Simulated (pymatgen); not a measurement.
# CsFeS₂: powder lines when the lattice is scaled

CsFeS₂, orthorhombic, space group Immm (No. 71), a = 5.420 Å, b = 7.130 Å and c = 11.920 Å. Kinematic patterns for X-rays of 0.4592 Å, computed for this cell and for copies with all axes scaled by −1.0 % and +0.5 %.

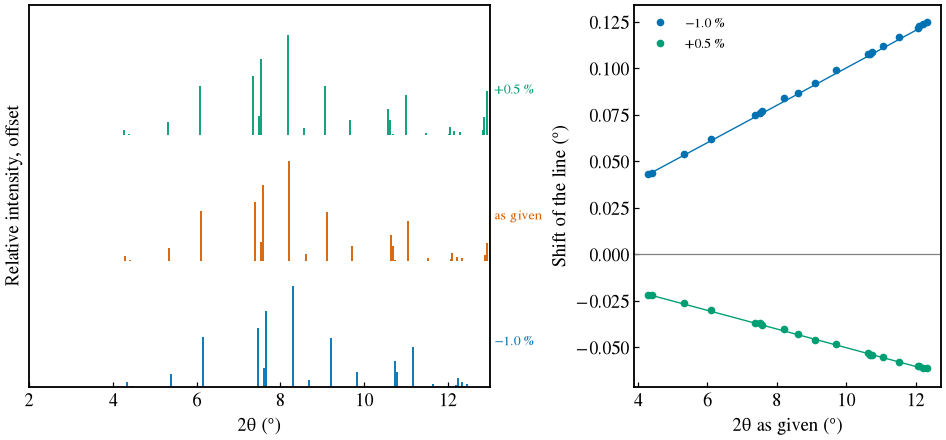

When every axis shrinks by 1.0 %, (011) at 4.30° moves by 0.04° and (213) at 12.34° by 0.12°. Differentiating Bragg's law gives Δ(2θ) = −2 tan θ · Δd/d (the curves on the right), so the same strain shifts lines at high angles most. That's why lattice constants are best taken from them.

Run times and hardware (pymatgen, X-ray powder pattern, CsFeS2): 3 runs, 1.2 s each, on 1 thread of Arm Neoverse V2, shared host.
